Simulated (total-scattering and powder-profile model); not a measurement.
# What X-rays and neutrons weigh differently in VP₃O₉

VP₃O₉ (space group P2₁2₁2₁, No. 19), a = 8.556 Å, b = 8.598 Å and c = 8.715 Å (computed by DFT). Both functions were computed from this structure, cut at Q = 20 Å⁻¹.

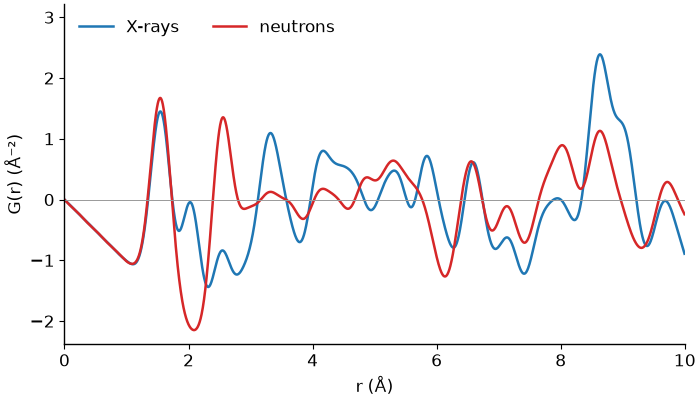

Every pair of atoms contributes at the same distance to both curves, but not with the same weight, since it counts by the product of what both atoms scatter. V–V pairs, nearest at 5.11 Å, have a weight of 4.56 with X-rays and 0.01 with neutrons (1 would be a pair of average scatterers). X-rays weigh atoms by their electrons (V 23, P 15 and O 8), neutrons by nuclear scattering lengths (V −0.4 fm, P 5.1 fm and O 5.8 fm). The run says nothing on whether this crystal structure is the stable one.
